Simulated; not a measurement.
# The band structure of Cs₃Pb₂Cl₇

A slab with the composition Cs₃Pb₂Cl₇, 11.6 Å thick; a = 5.605 Å in the plane. The plot shows bands computed with PBE and spin–orbit coupling (a plane-wave cutoff of 420 eV and 6 × 6 × 1 k-points). Zero is the top of the valence band.

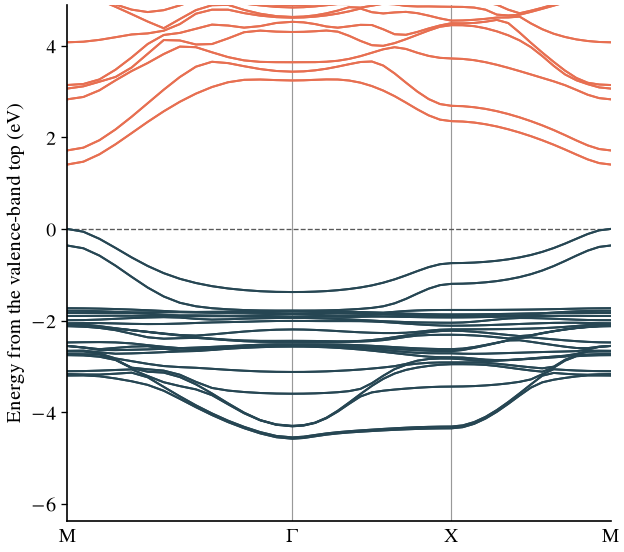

Both band edges lie at M on this path. The smallest gap on the path, 1.41 eV, is a vertical one to within 0.01 eV. The uppermost set of filled bands, 21 in number, spans 4.6 eV on these lines. Gaps from PBE tend to fall short of measured ones, often by a third or more.

| point | highest filled (eV) | lowest empty (eV) | difference (eV) |
| --- | --- | --- | --- |
| M | 0.00 | 1.41 | 1.41 |
| Γ | −1.38 | 3.24 | 4.62 |
| X | −0.75 | 2.35 | 3.10 |

Run time: 28 min on 4 threads of AMD EPYC (Zen 3), shared host (SCF and bands, PBE, spin-orbit, Cs3Pb2Cl7, 12 atoms, k-mesh 6×6×1, cutoff 420 eV).
